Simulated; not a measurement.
# Relaxation around Ni on the P site in NbPO₅

Ni on the P site in NbPO₅, a crystal with space group P4/n: charge state −2, in a supercell of 56 atoms whose total spin moment was set to 1 μB. The atoms were relaxed with PBEsol.

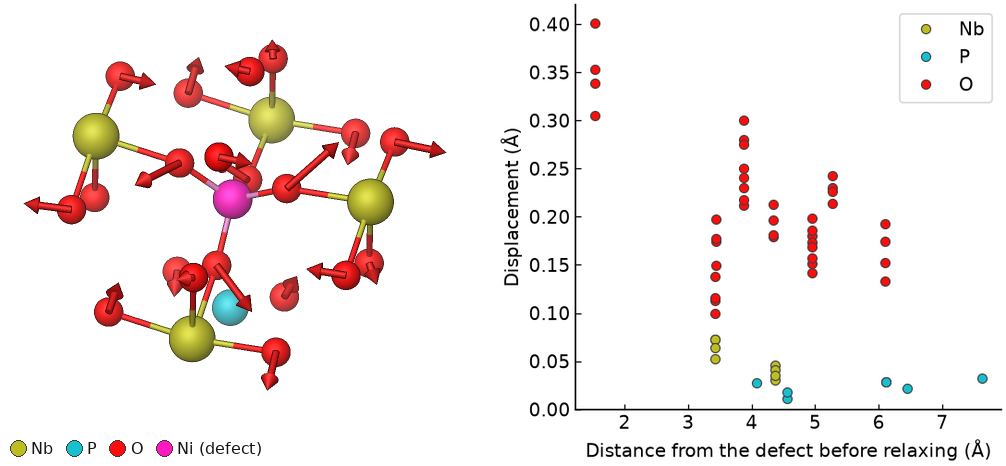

Left: the surroundings of the defect before relaxing, with arrows 4 times as long as the displacements. Right: how far each other atom moves.

The nearest neighbours of the Ni atom are four O. Their distance from it grows from 1.54 to 1.77 Å on average. The largest displacement of another atom is 0.40 Å; beyond 4.1 Å, half the shortest distance between a defect and its periodic image, no atom moves by more than 0.25 Å.

Cost of the run (relaxation of atoms, PBEsol, spin-polarised, Nb8NiP7O40, 56 atoms, charge -2, k-mesh 1×1×1, cutoff 420 eV): 3.4 min of wall time on 4 threads of Arm Neoverse V2, shared host.
